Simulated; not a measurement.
# Quasi-harmonic thermodynamics of YbSe (Fm-3m)

How much does YbSe expand with temperature?

Method: DFT PBEsol, scalar-relativistic, plane waves, PAW.

The database entry behind the starting cell is an old determination (1939), so it need not match the best structure at ambient conditions.

## (1) The structure

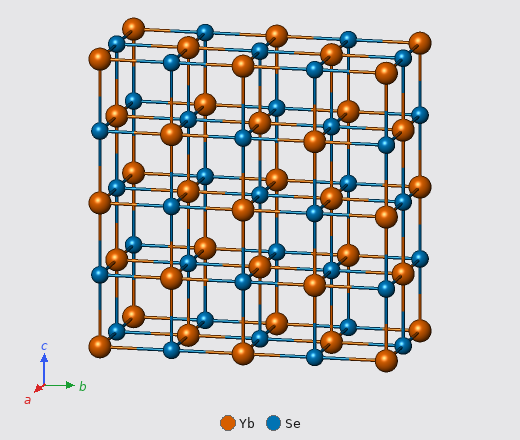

Start, viewed slightly off an axis; ytterbium orange, selenium blue. 1×2×2 cells are drawn. This picture shows the conventional cell, with its axes. Some periodic images of atoms are drawn too.

Coordinates:

```cif
data_structure
_symmetry_space_group_name_H-M 'P 1'
_symmetry_Int_Tables_number 1
_cell_length_a 4.1486
_cell_length_b 4.1486
_cell_length_c 4.1486
_cell_angle_alpha 60.000
_cell_angle_beta 60.000
_cell_angle_gamma 60.000
_cell_volume 50.49
loop_
_atom_site_label
_atom_site_type_symbol
_atom_site_fract_x
_atom_site_fract_y
_atom_site_fract_z
_atom_site_occupancy
Yb1 Yb 0.00000 0.00000 0.00000 1
Se2 Se 0.50000 0.50000 0.50000 1
```

## (2) Probe on a coarse mesh

Before spending time, one coarse run tells the gap and the pressure of the starting cell.

input.yaml reads:

```yaml
crystal:
  lattice:
    - [0.0, 2.9335, 2.9335]
    - [2.9335, 0.0, 2.9335]
    - [2.9335, 2.9335, 0.0]
  atoms:
    - { symbol: Yb, position: [0.0, 0.0, 0.0] }
    - { symbol: Se, position: [0.5, 0.5, 0.5] }
kpoints:
  mp_grid: { grid: [6, 6, 6] }
hamiltonian:
  xc: pbesol
scf:
  occupations: { method: gaussian, width: 0.1 }
output:
  forces: true
  stress: true
  eigenvalues: true
```

Command:

```sh
dft run input.yaml --threads 2 --pin off --max-ram 5120MiB --backend cpu --events-out ev --progress --plain --runs-dir out
```

Numbers of over 12 decimals in the logs are rounded to 6 here.

What it wrote:

```text
Engine: dft, aarch64-unknown-linux-gnu
Pseudopotentials: kind: paw
Pseudopotential: Yb, paw, valence charge 24, recommended cutoff 420 eV (normal), Yb.paw
Pseudopotential: Se, paw, valence charge 16, recommended cutoff 420 eV (normal), Se.paw
Functional definition: PBEsol
  exchange = pbesol_x
  correlation = pbesol_c
Crystal: 2 atoms, lattice volume = 50.488 Å³
Basis set: ecut = 420 eV, 965 PW (Γ), exchange–correlation on 60×60×60 points (8 copies of the dense FFT grid, shifted against one another)
Bands: 24, of which v1, the nominal top of the filled ones, is band 20 counted from 1 (19 counted from 0)
Symmetry: 48 space group operations
Space group: Fm-3m (ITA 225), of the structure as read, at distance tolerance 3.7e-5 Å
k-points: 16 of 216
Non-local potential: Yb, projectors of the file, l = 0: 3, l = 1: 2, l = 2: 2, l = 3: 3
Non-local potential: Se, projectors of the file, l = 0: 2, l = 1: 2, l = 2: 3, l = 3: 1
PAW form: soft (Blöchl's): semilocal exchange-correlation on the pseudo side does not see the compensation charge
PAW frozen core: Yb, regenerated for the run's functional, and the local potential with it (the file was generated under x = pbe(κ = 0.804, μ = 0.219515), c = pbe(β = 0.066725))
PAW frozen core: Se, regenerated for the run's functional, and the local potential with it (the file was generated under x = pbe(κ = 0.804, μ = 0.219515), c = pbe(β = 0.066725))
PAW one-centre angular grid: Yb, 590 points (default); XC on 64 Gauss nodes
PAW one-centre angular grid: Se, 590 points (default); XC on 64 Gauss nodes
Initial density: superposition of atomic densities (neutral atoms: chi_scale 0, normalization atom), corrected by the library's trained network
Initial wavefunctions: pseudopotential atomic-orbital guess
Functional: x = pbesol(κ = 0.804, μ = 0.123457), c = pbesol(β = 0.046)
SCF iter   1: F=—  HF=-19104.662675 eV  |F-HF|=—  |Δ(HF+E_count)|=         —  Δρ=5.00e-3  dr2=1.70e-2  ethr=1.77e-3  ⟨swp⟩=5.4  Hψ=1565  notcnv=0
preconditioner: auto → LDOS  [insulator: Δε(μ)=0.116 eV  Ē_g=10.339 eV  σ=0.100 eV  W_gap=0.54  n_scr=14 (ndim 8)  ℏωp=27.7 eV  f_vac=0.012  D(μ)=1.30/eV (n_scr^D=14)  ε∞_Penn≈8.2  β→1.0]
SCF iter   2: F=—  HF=-19104.664561 eV  |F-HF|=—  |Δ(HF+E_count)|=   1.89e-3  Δρ=1.04e-2  dr2=5.10e-2  ethr=4.24e-5  ⟨swp⟩=2.8  Hψ=1017  notcnv=0
preconditioner: auto → none  [insulator: Δε(μ)=0.102 eV  Ē_g=10.253 eV  σ=0.100 eV  W_gap=0.52  n_scr=14 (ndim 8)  ℏωp=27.7 eV  f_vac=0.008  D(μ)=2.01/eV (n_scr^D=14)  ε∞_Penn≈8.3  β→0.5]
SCF iter   3: F=—  HF=-19104.656536 eV  |F-HF|=—  |Δ(HF+E_count)|=   8.03e-3  Δρ=6.64e-3  dr2=1.83e-2  ethr=4.24e-5  ⟨swp⟩=2.2  Hψ=775  notcnv=0
SCF iter   4: F=—  HF=-19104.654352 eV  |F-HF|=—  |Δ(HF+E_count)|=   2.18e-3  Δρ=1.99e-3  dr2=1.61e-3  ethr=4.24e-5  ⟨swp⟩=1.0  Hψ=512  notcnv=0
SCF iter   5: F=—  HF=-19104.654209 eV  |F-HF|=—  |Δ(HF+E_count)|=   1.43e-4  Δρ=7.27e-4  dr2=1.76e-4  ethr=4.02e-6  ⟨swp⟩=2.0  Hψ=587  notcnv=0
SCF iter   6: F=—  HF=-19104.654114 eV  |F-HF|=—  |Δ(HF+E_count)|=   9.46e-5  Δρ=1.05e-4  dr2=2.37e-6  ethr=4.39e-7  ⟨swp⟩=2.3  Hψ=685  notcnv=0
SCF iter   7: F=—  HF=-19104.654092 eV  |F-HF|=—  |Δ(HF+E_count)|=   2.20e-5  Δρ=2.16e-5  dr2=1.62e-7  ethr=5.91e-9  ⟨swp⟩=3.1  Hψ=919  notcnv=0
SCF iter   8: F=-19104.654093 eV  HF=-19104.654093 eV  |F-HF|=5.06e-8  |Δ(HF+E_count)|=   4.00e-7  Δρ=3.33e-6  dr2=3.29e-9  ethr=2.50e-10  ⟨swp⟩=6.9  Hψ=2070  notcnv=0
SCF 1 converged in 8 iterations: F = -19104.654093 eV  dr2 = 3.29e-9
  greatest PAW one-centre occupation: 1.000 electrons in one spin orbital (limit 2), on the Se atom at site 1 (counted from 0), in its partial waves of l = 2
SCF converged after 8 iterations
Free energy (F): -19104.654093 eV
Harris-Foulkes:  -19104.654093 eV  (|F-HF|=5.06e-8)
Internal energy: -19104.646305 eV  (E = F + TS)
E sigma→0 (E₀):  -19104.650199 eV
Entropy (-TS):   -0.007788 eV (-3.894 meV/atom)
Fermi energy:    12.446601 eV
--- Per-component energies (eV) ---
  E_band       = -285.029926
  E_kinetic    = 475.817728
  E_local      = -8177.301425  (includes V_loc(G=0)·N_el)
  E_nonlocal   = -37.569935
  E_hartree    = 3712.446184
  E_xc         = -267.013602
  E_vxc        = -303.054601  (∫ρ·V_xc dr)
  E_paw        = -9104.943425  (= ΣΔE_a)
  E_vpaw       = 332.191960  (= ΣTr[D̂ρ^β])
  E_aug_tail   = -0.000590  (compensation charges beyond the density's cutoff)
  E_ewald      = -5708.218885
  E_core_change = 2.137644  (= ΣΔE_core)
  E_smearing   = -0.007788  (= −TS)
  E_closure    = -0.000000  (closes the sum)
  Σ components = -19104.654093   (vs F -19104.654093, Δ=0.00e0)
--- Forces (eV/Å), atoms counted from 1 ---
  atom   1  Yb    -0.00000000     0.00000000     0.00000000
  atom   2  Se     0.00000000    -0.00000000     0.00000000
  max |Σ_I F_I| component: 1.59e-29 eV/Å
--- Stress (GPa, compression-positive) ---
       -3.617554      -0.000000       0.000000
        0.000000      -3.617554      -0.000000
       -0.000000       0.000000      -3.617554
  P = ⅓ Tr σ = -3.6176 GPa (-36.176 kbar)
--- Band table (eV; the first three rows and the last of 16) ---
  k-point 0: bands = [... 16 lower, 12.2199, 12.4800, 12.4800, 12.4800, 13.0985, 14.0486, 14.0486, 14.0486]
  k-point 1: bands = [... 16 lower, 12.2207, 12.2730, 12.3197, 12.3197, 13.8172, 14.5561, 14.5561, 15.0889]
  k-point 2: bands = [... 16 lower, 12.2072, 12.2072, 12.2139, 12.2221, 14.3371, 15.7687, 15.7687, 16.9974]
  k-point 15: bands = [... 16 lower, 12.1740, 12.1827, 12.2123, 12.2522, 13.6492, 15.4010, 16.3874, 17.3626]
```

Wall time 0.92 s (2 threads of Arm Neoverse V2, shared host); peak memory 0.31 GiB.

Reading the cycles: dr2 is the Hartree energy of the density residual (eV), the measure of convergence; HF is the Harris–Foulkes estimate of the energy, which meets the free energy F at convergence.

Numbers from this step:

- pressure: -3.618 GPa
- volume per atom: 25.24 Å³
- gap on the k-mesh: 0 eV

The start is under -3.6 GPa at this level and looks like a metal on this mesh.

## (3) Finding the static equilibrium

The vibrations must be taken about the equilibrium of this functional, not about the starting cell, so the structure is relaxed.

input.yaml, the sections that differ from step 2:

```yaml
kpoints:
  mp_grid: { grid: [12, 12, 12] }
relax:
  adjacent_minimum: "off"
  f_tol: 0.005
  max_steps: 80
  cell: { stress_tol: 0.05 }
# crystal, hamiltonian, scf, output: as in step 2
```

What it wrote:

```text
[...]
Crystal: 2 atoms, lattice volume = 50.488 Å³
Basis set: ecut = 420 eV, 965 PW (Γ), exchange–correlation on 60×60×60 points (8 copies of the dense FFT grid, shifted against one another)
Bands: 24, of which v1, the nominal top of the filled ones, is band 20 counted from 1 (19 counted from 0)
Symmetry: 48 space group operations
[...]
k-points: 72 of 1728
[...]
SCF iter   1: F=—  HF=-19104.663905 eV  |F-HF|=—  |Δ(HF+E_count)|=         —  Δρ=5.63e-3  dr2=2.03e-2  ethr=1.77e-3  ⟨swp⟩=5.4  Hψ=7142  notcnv=0
[...]
SCF iter   9: F=-19104.654578 eV  HF=-19104.654578 eV  |F-HF|=6.91e-10  |Δ(HF+E_count)|=   1.60e-8  Δρ=3.93e-6  dr2=8.05e-9  ethr=2.50e-10  ⟨swp⟩=7.0  Hψ=9268  notcnv=0
SCF 1 converged in 9 iterations: F = -19104.654578 eV  dr2 = 8.05e-9
[...]
relax step   1: F+E_penalty+E_count = -19104.65457782 eV  Δ(F+E_penalty+E_count) = +0.000e0 eV  max|allowed force component| = 5.128e-30 eV/Å  Δτ_max = 0.0000 Å  P = -3.587 GPa  Ω = 50.488 Å³  (9 SCF iters, dr2 threshold 1.00e-7 eV, accepted)
Crystal: 2 atoms, lattice volume = 45.730 Å³
Basis set: ecut = 420 eV, 893 PW (Γ), exchange–correlation on 60×60×60 points (8 copies of the dense FFT grid, shifted against one another)
[...]
iter 1 solved again at ethr=5.34e-4 eV; its pass at ethr=3.10e-3 eV (dr2=2.14e-1 eV) is discarded
[...]
SCF iter   8: F=-19104.690915 eV  HF=-19104.690915 eV  |F-HF|=7.39e-8  |Δ(HF+E_count)|=   1.11e-7  Δρ=1.25e-5  dr2=7.22e-8  ethr=5.00e-10  ⟨swp⟩=7.7  Hψ=10056  notcnv=0
SCF 2 converged in 8 iterations: F = -19104.690915 eV  dr2 = 7.22e-8
relax step   2: F+E_penalty+E_count = -19104.69091512 eV  Δ(F+E_penalty+E_count) = -3.634e-2 eV  max|allowed force component| = 5.128e-30 eV/Å  Δτ_max = 0.0000 Å  P = +1.719 GPa  Ω = 45.730 Å³  energy of the carried Pulay correction = +1.296e-3 eV  (8 SCF iters, dr2 threshold 2.00e-7 eV, accepted)
Crystal: 2 atoms, lattice volume = 47.170 Å³
Basis set: ecut = 420 eV, 941 PW (Γ), exchange–correlation on 60×60×60 points (8 copies of the dense FFT grid, shifted against one another)
[...]
SCF iter   7: F=-19104.697035 eV  HF=-19104.697035 eV  |F-HF|=8.51e-10  |Δ(HF+E_count)|=   1.08e-7  Δρ=9.68e-6  dr2=3.01e-8  ethr=3.60e-10  ⟨swp⟩=5.9  Hψ=7790  notcnv=0
SCF 3 converged in 7 iterations: F = -19104.697035 eV  dr2 = 3.01e-8
relax step   3: F+E_penalty+E_count = -19104.69703477 eV  Δ(F+E_penalty+E_count) = -6.120e-3 eV  max|allowed force component| = 1.315e-30 eV/Å  Δτ_max = 0.0000 Å  P = -0.209 GPa  Ω = 47.170 Å³  energy of the carried Pulay correction = +8.812e-4 eV  (7 SCF iters, dr2 threshold 2.00e-7 eV, accepted)
[...]
relax step   4: F+E_penalty+E_count = -19104.69718997 eV  Δ(F+E_penalty+E_count) = -1.552e-4 eV  max|allowed force component| = 6.442e-30 eV/Å  Δτ_max = 0.0000 Å  P = -0.010 GPa  Ω = 47.009 Å³  energy of the carried Pulay correction = +9.265e-4 eV  (6 SCF iters, dr2 threshold 1.09e-7 eV, accepted)
[...]
SCF iter   7: F=-19104.696432 eV  HF=-19104.696432 eV  |F-HF|=1.46e-11  |Δ(HF+E_count)|=  2.91e-11  Δρ=1.54e-7  dr2=1.20e-11  ethr=1.00e-12  ⟨swp⟩=7.2  Hψ=10298  notcnv=0
SCF 5 converged in 7 iterations: F = -19104.696432 eV  dr2 = 1.20e-11
relax step   5: F+E_penalty+E_count = -19104.69643214 eV  Δ(F+E_penalty+E_count) = +7.578e-4 eV  max|allowed force component| = 3.418e-30 eV/Å  Δτ_max = 0.0000 Å  P = -0.026 GPa  Ω = 47.009 Å³  stress off target by 2.60e-2 GPa  SCF on the basis re-selected at this cell (its energy is not comparable with the rows above)  (7 SCF iters)
basis re-selected at this cell: Δ(F+E_penalty+E_count) = +7.578e-4 eV, ΔP = -0.016 GPa vs the last step (what re-selecting the basis moved, of the pressure what is left beyond the Pulay correction that the steps carried, after the strain that the cell walked since its last selection, with what the two solves' SCF thresholds leave and, on support functions, any second-order correction that the steps lacked; it is no m [...]
SCF converged after 7 iterations
Free energy (F): -19104.696432 eV
[...]
Internal energy: -19104.691246 eV  (E = F + TS)
E sigma→0 (E₀):  -19104.693839 eV
Entropy (-TS):   -0.005187 eV (-2.593 meV/atom)
Fermi energy:    13.492426 eV
[...]
--- Stress (GPa, compression-positive) ---
       -0.025959      -0.000000      -0.000000
       -0.000000      -0.025959      -0.000000
       -0.000000      -0.000000      -0.025959
  P = ⅓ Tr σ = -0.0260 GPa (-0.260 kbar)
--- Band table (eV; the first three rows and the last of 72) ---
  k-point 0: bands = [... 16 lower, 13.2328, 13.5583, 13.5583, 13.5583, 14.6141, 15.0319, 15.0319, 15.0319]
  k-point 1: bands = [... 16 lower, 13.2331, 13.4188, 13.4775, 13.4775, 14.8875, 15.1889, 15.1889, 15.3850]
  k-point 2: bands = [... 16 lower, 13.2337, 13.2980, 13.3496, 13.3496, 14.9942, 15.5835, 15.5835, 16.5256]
  k-point 71: bands = [... 16 lower, 13.1740, 13.1933, 13.2278, 13.2536, 16.0946, 16.0946, 16.8348, 18.7578]
--- Relaxed structure (4 steps of the walk, 4 accepted, 1 SCFs on fresh bases) ---
  F+E_penalty+E_count = -19104.69643214 eV   max|allowed force component| = 3.418e-30 eV/Å   (the final SCF, on the basis selected at the relaxed cell)
  cell:  # Å, volume = 47.0093 Å³
    - [0, 2.864516, 2.864516]
    - [2.864516, 0, 2.864516]
    - [2.864516, 2.864516, 0]
  atoms:
    - { symbol: Yb, position: [0, 0, 0] }
    - { symbol: Se, position: [0.500000, 0.500000, 0.500000] }
```

The job ended after 14 s (2 threads; peak memory 0.4 GiB).

The steps of the relaxation:

| step | energy less that of the first step (eV) | largest force component (eV/Å) | pressure (GPa) | volume (Å³) |
| --- | --- | --- | --- | --- |
| 1 | 0.0000 | 0.0000 | -3.59 | 50.49 |
| 2 | -0.0363 | 0.0000 | 1.72 | 45.73 |
| 3 | -0.0425 | 0.0000 | -0.21 | 47.17 |
| 4 | -0.0426 | 0.0000 | -0.01 | 47.01 |
| 5* | -0.0419 | 0.0000 | -0.03 | 47.01 |

Relaxation steps marked * repeat the geometry before them on a plane-wave basis chosen anew for their cell, so energy and pressure can jump there.

The run keeps the 48 symmetry operations that it works with, so distortions that break them were not tested.

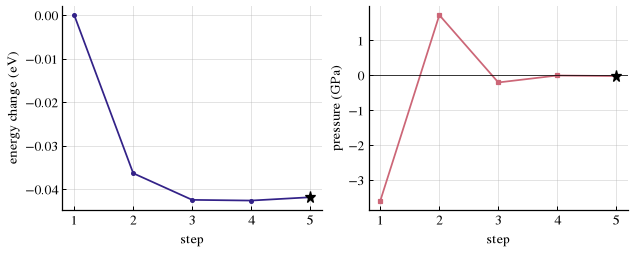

Energy and pressure along the relaxation. Stars mark steps on a basis chosen anew.

| conventional cell, symmetrised | before | after | change |
| --- | --- | --- | --- |
| a (Å) | 5.867 | 5.729 | -2.4 % |
| b (Å) | 5.867 | 5.729 | -2.4 % |
| c (Å) | 5.867 | 5.729 | -2.4 % |
| volume (Å³/atom) | 25.24 | 23.50 | -6.9 % |

The relaxed structure:

```
Yb Se
1.0
     0.00000    2.86452    2.86452
     2.86452    0.00000    2.86452
     2.86452    2.86452    0.00000
Yb Se
1 1
Cartesian
  0.0000 0.0000 0.0000
  2.8645 2.8645 2.8645
```

Numbers from this step:

```yaml
pressure: -0.02596 GPa
volume_per_atom: 23.50 Å³
```

The relaxation ends with a pressure of -0.03 GPa.

## (4) Relaxing to small residual forces and stress

The relaxation is repeated with tighter thresholds on force and stress, since phonons are sensitive to what is left; a change of mesh or smearing in the input moves the cell too.

input.yaml, the sections that differ from step 3:

```yaml
crystal:
  lattice:
    - [0.0, 2.864515503, 2.864515503]
    - [2.864515503, 0.0, 2.864515503]
    - [2.864515503, 2.864515503, 0.0]
  atoms:
    - { symbol: Yb, position: [0.0, 0.0, 0.0] }
    - { symbol: Se, position: [0.5, 0.5, 0.5] }
scf:
  occupations: { method: methfessel_paxton, width: 0.15 }
relax:
  adjacent_minimum: "off"
  f_tol: 0.001
  max_steps: 60
  cell: { stress_tol: 0.01 }
# kpoints, hamiltonian, output: as in step 3
```

What it wrote:

```text
[...]
Crystal: 2 atoms, lattice volume = 47.009 Å³
Basis set: ecut = 420 eV, 941 PW (Γ), exchange–correlation on 60×60×60 points (8 copies of the dense FFT grid, shifted against one another)
Bands: 24, of which v1, the nominal top of the filled ones, is band 20 counted from 1 (19 counted from 0)
Symmetry: 48 space group operations
[...]
k-points: 72 of 1728
[...]
k-point 71: bands = [... 16 lower, 13.3130, 13.3250, 13.3816, 13.3977, 16.2180, 16.2180, 16.9779, 18.9132]
--- Relaxed structure (3 steps of the walk, 3 accepted, 1 SCFs on fresh bases) ---
[...]
cell:  # Å, volume = 46.6646 Å³
    - [0, 2.857498, 2.857498]
    - [2.857498, 0, 2.857498]
    - [2.857498, 2.857498, 0]
  atoms:
    - { symbol: Yb, position: [0, 0, 0] }
    - { symbol: Se, position: [0.500000, 0.500000, 0.500000] }
[key lines of the parts left out:]
SCF converged after 8 iterations
Free energy (F): -19104.667616 eV
Fermi energy:    13.513143 eV
P = ⅓ Tr σ = -0.0050 GPa (-0.050 kbar)
```

Elapsed: 11 s, on 2 threads; peak memory 0.38 GiB.

Relaxation path:

| step | energy less that of the first step (eV) | largest force component (eV/Å) | pressure (GPa) | volume (Å³) |
| --- | --- | --- | --- | --- |
| 1 | 0.0000 | 0.0000 | -0.44 | 47.01 |
| 2 | -0.0005 | 0.0000 | 0.25 | 46.47 |
| 3 | -0.0006 | 0.0000 | 0.00 | 46.66 |
| 4* | -0.0005 | 0.0000 | -0.01 | 46.66 |

Relaxation steps marked * repeat the geometry before them on a plane-wave basis chosen anew for their cell, so energy and pressure can jump there.

Forces are held to the 48 operations that the run works with; a distortion that breaks them can't arise in this run.

| conventional cell, symmetrised | before | after | change |
| --- | --- | --- | --- |
| a (Å) | 5.729 | 5.715 | -0.2 % |
| b (Å) | 5.729 | 5.715 | -0.2 % |
| c (Å) | 5.729 | 5.715 | -0.2 % |
| volume (Å³/atom) | 23.50 | 23.33 | -0.7 % |

The relaxed structure:

```xyz
2
Lattice="0.0000 2.8575 2.8575 2.8575 0.0000 2.8575 2.8575 2.8575 0.0000" Properties=species:S:1:pos:R:3 pbc="T T T"
Yb    0.0000    0.0000    0.0000
Se    2.8575    2.8575    2.8575
```

This step gave:

| Item | Value |
| --- | --- |
| pressure | -0.005017 GPa |
| volume per atom | 23.33 Å³ |

The residual pressure is -0.0050 GPa, small enough for phonons.

(Continued in part 2 of 3.)

[Logs are printed without paths, hosts, clocks, repeated set-up lines and the standing remarks that a program may print on its own settings, such as how far it seeks lower states.]

[Hosts, paths, dates, database ids (printed as entryN), source tags and the programs' standing remarks are cut or masked in the printed files.]

[A step with changed settings may run another functional than the one named; its input shows which.]

[Pressures of single members of a volume series are the stress at the run's cutoff; with an incomplete basis they can lie off −dE/dV of the same runs, and they are not shown converged.]
